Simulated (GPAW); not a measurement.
# A GW run on LiBr (Fm-3m) in GPAW, with inputs changed

Aim: change inputs of a GW run on LiBr (Fm-3m) and see what moves.

Main program and level: GPAW 26.7.0; PBE and many-body steps on it, plane waves.

### 1. Starting point

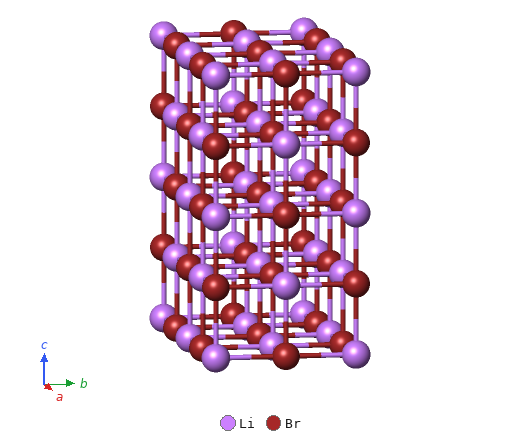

The cell as given, slightly off an axis (lithium purple, bromine red). 2×1×2 cells are drawn. This picture shows the conventional cell, with its axes. Some periodic images of atoms are drawn too.

Structure file:

```cif
data_structure
_symmetry_space_group_name_H-M 'P 1'
_symmetry_Int_Tables_number 1
_cell_length_a 3.8900
_cell_length_b 3.8900
_cell_length_c 3.8900
_cell_angle_alpha 60.000
_cell_angle_beta 60.000
_cell_angle_gamma 60.000
_cell_volume 41.62
loop_
_atom_site_label
_atom_site_type_symbol
_atom_site_fract_x
_atom_site_fract_y
_atom_site_fract_z
_atom_site_occupancy
Li1 Li 0.00000 0.00000 0.00000 1
Br2 Br 0.50000 0.50000 0.50000 1
```

The cell and positions come from the Crystallography Open Database and are kept as given unless a step says otherwise.

### 2. Base

This step: GPAW 26.7.0; G0W0 on PBE, plane waves, PAW.

G0W0 replaces the xc potential by the self-energy, built once from these orbitals. Only a window of levels is corrected, while the sums run over the empty bands that the input names.

run.py

```python
import json
import numpy as np
from gpaw.mpi import world
from gpaw.response.g0w0 import G0W0

gw = G0W0('full.gpw',
    filename='gw',
    kpts=[0],
    bands=(2, 6),
    ecut=75,
    nbands=61,
    integrate_gamma='WS',
    ppa=True)
gw.calculate()
res = {mode: {k: v for k, v in r.items() if k != 'sigma_eskwn'}
       for mode, r in gw.all_results.items()}

if world.rank == 0:
    with open('result.json', 'w') as f:
        json.dump(res, f, default=lambda x: x.tolist())
```

Launch:

```sh
$ mpirun -n 4 gpaw python run.py
```

Numbers of over 12 decimals in the logs are rounded to 6 here.

The program printed:

```text
Using integrator: PointIntegrator
FrequencyGridDescriptor(from 0.000+0.000j to 0.000+27.211j eV, 2 points)
Nonperiodic BCs:  [False False False]
Using integrator: PointIntegrator
FrequencyGridDescriptor(from 0.000+0.000j to 0.000+27.211j eV, 2 points)
Nonperiodic BCs:  [False False False]
  ___  _ _ _
 |   || | | |
 | | || | | |
 |__ ||_____|
 |___|

BZ k-points: Symmetries present (total): 48

  [... matrices ...]
64 k-points: 4 x 4 x 4 Monkhorst-Pack grid + [1/8,1/8,1/8]
8 k-points in the irreducible part of the Brillouin zone
       k-points in crystal coordinates                weights
   0:     0.00000000    0.00000000    0.00000000          1/64
   1:     0.25000000    0.25000000    0.00000000          6/64
   2:     0.25000000    0.25000000    0.25000000          8/64
   3:     0.50000000    0.25000000   -0.25000000          6/64
   4:     0.50000000    0.25000000    0.25000000         12/64
   5:     0.50000000    0.50000000    0.00000000          3/64
   6:     0.50000000    0.50000000    0.25000000         24/64
   7:     0.50000000    0.50000000    0.50000000          4/64

Distributing spins, k-points and bands (1 x 1 x 4) over 4 processes
Number of blocks: 1

Quasi particle states:
k-points (IBZ indices): [0]
Band range: (2, 6)
  [... matrices ...]
Computational parameters:
Plane wave cut-off: 75 eV
Number of bands: 61
Coulomb cutoff: None
Broadening: 0.1 eV

fxc modes: GW
Kernel: RPA
Using Godby-Needs plasmon-pole approximation:
  Fitting energy: i*E0, E0 = 1.000 Hartree
Summing all q:

Calculating screened Coulomb potential
No Coulomb truncation
FrequencyGridDescriptor(from 0.000+0.000j to 0.000+27.211j eV, 2 points)
Removing empty qpoint cache files...

Calculating chi0 body with:
    Ground state adapter containing:
    Number of spins: 1
    Number of kpoints: 64
    Number of irreducible kpoints: 8
    Number of completely occupied states: 4
    Number of partially occupied states: 4
    Occupied states memory: 0.84375 M / cpu

    Linear response parametrization:
    q_c: [0.0, 0.0, 0.0]
    Number of frequency points: 2
    Planewave cutoff: 75.0
    Number of bands: 61
    Number of planewaves: 59
    Broadening (eta): 1e-06
    comm.size: 4
    kncomm.size: 4
    blockcomm.size: 1

    Memory estimate of potentially large arrays:
        chi0_wGG: 0.106232 M / cpu
Integrating chi0 body.

Symmetries of q_c:
    Direct symmetries (Uq -> q): 48
    Indirect symmetries (TUq -> q): 0
In total 48 allowed symmetries.

  [... matrices ...]
8 groups of equivalent kpoints. 87.5% reduction.

Integral kind: response function
Integrating chi0 head and wings.

Symmetries of q_c:
    Direct symmetries (Uq -> q): 48
    Indirect symmetries (TUq -> q): 0
In total 48 allowed symmetries.

  [... matrices ...]
8 groups of equivalent kpoints. 87.5% reduction.

Integral kind: response function wings

Calculating chi0 body with:
    Ground state adapter containing:
    Number of spins: 1
    Number of kpoints: 64
    Number of irreducible kpoints: 8
    Number of completely occupied states: 4
    Number of partially occupied states: 4
    Occupied states memory: 0.84375 M / cpu

    Linear response parametrization:
[... the further q-points ...]

Results:
f:      Occupation numbers
eps:     KS-eigenvalues [eV]
vxc:     KS vxc [eV]
exx:     Exact exchange [eV]
sigma:   Self-energies [eV]
dsigma:  Self-energy derivatives
Z:       Renormalization factors
qp:      QP-energies [eV]

k-point 0 (0): (0.000, 0.000, 0.000)                GW
band       f     eps     vxc     exx   sigma  dsigma       Z      qp
                                                                   GW
   2   1.000   0.844 -16.264 -19.872   2.088  -0.223   0.818  -0.399
   3   1.000   0.844 -16.264 -19.872   2.088  -0.223   0.818  -0.398
   4   0.000   5.781 -10.392  -6.204  -3.265  -0.182   0.846   6.561
   5   0.000  11.387  -9.104  -4.408  -3.578  -0.199   0.834  12.319
```

Run time: 12 s. Hardware: 4 MPI ranks of Arm Neoverse V1, shared host; peak memory 0.91 GiB.

This step gave:

- G0W0 gap on the points computed: 6.959 eV
- least direct G0W0 gap on the computed points: 6.959 eV
- Z at the valence top: 0.8176
- Z at the conduction bottom: 0.8459
- starting gap on the mesh: 4.936 eV
- k of the valence top: 0, 0, 0
- k of the conduction bottom: 0, 0, 0

The gap on the mesh goes from 4.94 eV to 6.96 eV, a correction of +2.02 eV.

### 3. Low response cutoff

Edit run.py of step 2 so:

```diff
@@ -9,4 +9,4 @@
     bands=(2, 6),
-    ecut=75,
-    nbands=61,
+    ecut=30,
+    nbands=94,
     integrate_gamma='WS',
```

Launch:

```sh
$ mpirun -n 4 gpaw python run.py
```

The program printed:

```text
Using integrator: PointIntegrator
FrequencyGridDescriptor(from 0.000+0.000j to 0.000+27.211j eV, 2 points)
Nonperiodic BCs:  [False False False]
Using integrator: PointIntegrator
FrequencyGridDescriptor(from 0.000+0.000j to 0.000+27.211j eV, 2 points)
Nonperiodic BCs:  [False False False]
  ___  _ _ _
 |   || | | |
 | | || | | |
 |__ ||_____|
 |___|

BZ k-points: Symmetries present (total): 48

  [... matrices ...]
64 k-points: 4 x 4 x 4 Monkhorst-Pack grid + [1/8,1/8,1/8]
8 k-points in the irreducible part of the Brillouin zone
       k-points in crystal coordinates                weights
   0:     0.00000000    0.00000000    0.00000000          1/64
   1:     0.25000000    0.25000000    0.00000000          6/64
   2:     0.25000000    0.25000000    0.25000000          8/64
[...]
6:     0.50000000    0.50000000    0.25000000         24/64
   7:     0.50000000    0.50000000    0.50000000          4/64

Distributing spins, k-points and bands (1 x 1 x 4) over 4 processes
Number of blocks: 1

Quasi particle states:
k-points (IBZ indices): [0]
Band range: (2, 6)
  [... matrices ...]
Computational parameters:
Plane wave cut-off: 30 eV
Number of bands: 94
Coulomb cutoff: None
Broadening: 0.1 eV

fxc modes: GW
Kernel: RPA
Using Godby-Needs plasmon-pole approximation:
  Fitting energy: i*E0, E0 = 1.000 Hartree
Summing all q:

Calculating screened Coulomb potential
No Coulomb truncation
FrequencyGridDescriptor(from 0.000+0.000j to 0.000+27.211j eV, 2 points)
Removing empty qpoint cache files...

Calculating chi0 body with:
    Ground state adapter containing:
    Number of spins: 1
    Number of kpoints: 64
    Number of irreducible kpoints: 8
    Number of completely occupied states: 4
    Number of partially occupied states: 4
    Occupied states memory: 0.84375 M / cpu

    Linear response parametrization:
    q_c: [0.0, 0.0, 0.0]
    Number of frequency points: 2
    Planewave cutoff: 30.0
    Number of bands: 94
    Number of planewaves: 15
    Broadening (eta): 1e-06
    comm.size: 4
    kncomm.size: 4
    blockcomm.size: 1

    Memory estimate of potentially large arrays:
        chi0_wGG: 0.00686646 M / cpu
Integrating chi0 body.

Symmetries of q_c:
    Direct symmetries (Uq -> q): 48
    Indirect symmetries (TUq -> q): 0
In total 48 allowed symmetries.

  [... matrices ...]
8 groups of equivalent kpoints. 87.5% reduction.

Integral kind: response function
Integrating chi0 head and wings.

Symmetries of q_c:
    Direct symmetries (Uq -> q): 48
    Indirect symmetries (TUq -> q): 0
In total 48 allowed symmetries.

  [... matrices ...]
8 groups of equivalent kpoints. 87.5% reduction.

Integral kind: response function wings

Calculating chi0 body with:
    Ground state adapter containing:
    Number of spins: 1
    Number of kpoints: 64
    Number of irreducible kpoints: 8
    Number of completely occupied states: 4
    Number of partially occupied states: 4
    Occupied states memory: 0.84375 M / cpu

    Linear response parametrization:
[... the further q-points ...]

Results:
f:      Occupation numbers
eps:     KS-eigenvalues [eV]
vxc:     KS vxc [eV]
exx:     Exact exchange [eV]
sigma:   Self-energies [eV]
dsigma:  Self-energy derivatives
Z:       Renormalization factors
qp:      QP-energies [eV]

k-point 0 (0): (0.000, 0.000, 0.000)                GW
band       f     eps     vxc     exx   sigma  dsigma       Z      qp
                                                                   GW
   2   1.000   0.844 -16.264 -19.872   2.337  -0.208   0.828  -0.208
   3   1.000   0.844 -16.264 -19.872   2.337  -0.208   0.828  -0.207
   4   0.000   5.781 -10.392  -6.204  -3.356  -0.180   0.848   6.485
   5   0.000  11.387  -9.104  -4.408  -3.530  -0.187   0.843  12.369
```

The job ended after 15 s (4 MPI ranks; peak memory 0.96 GiB).

Numbers from this step:

```
G0W0 gap on the points computed              : 6.693 eV
least direct G0W0 gap on the computed points : 6.693 eV
Z at the valence top                         : 0.8279
Z at the conduction bottom                   : 0.8478
starting gap on the mesh                     : 4.936 eV
k of the valence top                         : 0, 0, 0
k of the conduction bottom                   : 0, 0, 0
```

### 4. Bands and relbands together

Edit run.py of step 3 so:

```diff
@@ -9,6 +9,7 @@
     bands=(2, 6),
-    ecut=30,
+    ecut=100,
     nbands=94,
     integrate_gamma='WS',
-    ppa=True)
+    ppa=True,
+    relbands=(-1, 1))
 gw.calculate()
```

Launch:

```sh
$ mpirun -n 4 gpaw python run.py
```

The program printed:

```text
Using integrator: PointIntegrator
FrequencyGridDescriptor(from 0.000+0.000j to 0.000+27.211j eV, 2 points)
Nonperiodic BCs:  [False False False]
Using integrator: PointIntegrator
FrequencyGridDescriptor(from 0.000+0.000j to 0.000+27.211j eV, 2 points)
Nonperiodic BCs:  [False False False]

--- the script ended with ---
ValueError: Use bands or relbands!
```

Run time: 13 s. Hardware: 4 MPI ranks; peak memory 0.55 GiB.

The run stopped with an error after 13 s.

The program's words: ValueError: Use bands or relbands!

The fault put into this input: bands and relbands together.

### 5. Side by side

Times are wall times on 4 MPI ranks of Arm Neoverse V1, shared host, good to a factor of about two.

| run | mesh | bands | screening cutoff (eV) | DFT gap (eV) | gap on the mesh (eV) | direct (eV) | time |
| --- | --- | --- | --- | --- | --- | --- | --- |
| base | 4×4×4 | 61 | 75 | 4.936 | 6.959 | 6.959 | 12 s |
| low response cutoff | 4×4×4 | 94 | 30 | 4.936 | 6.693 | 6.693 | 15 s |

### 6. Results

```
base                : 6.959 eV
low response cutoff : 6.693 eV
known limits        : not at the basis limit; no spin-orbit coupling; coarse k mesh
```

**Reading.** Low response cutoff: −0.266 eV against base (keys changed: ecut_chi and nbands; the shift is their joint effect). Bands and cutoff are finite, so the gap is not at the basis limit. The miss can reach some tenths of an eV and take either sign; the mesh is an error of its own. These stock PAW sets were not made for GW; the filled d or f shell of Br lies in the frozen core, which bears on start and correction. In the G0W0 runs levels were corrected at 1 k point alone, so a gap called «on the mesh» is the least over those, and an edge elsewhere would be missed. The 4×4×4 mesh is coarse for this cell, which bears on the long-range parts of exchange and screening. The many-body steps are scalar-relativistic: spin-orbit coupling is not in them.

[Paths, hosts, dates, memory and timing lines, banners, echoed tables and standing remarks are left out of the program output.]

[Logs are printed without paths, hosts, clocks, repeated set-up lines and the standing remarks that a program may print on its own settings, such as how far it seeks lower states.]

[Runs of the session that timed out or met a known fault of the program may be left out.]

[Hosts, paths, dates, database ids (printed as entryN), source tags and the programs' standing remarks are cut or masked in the printed files.]
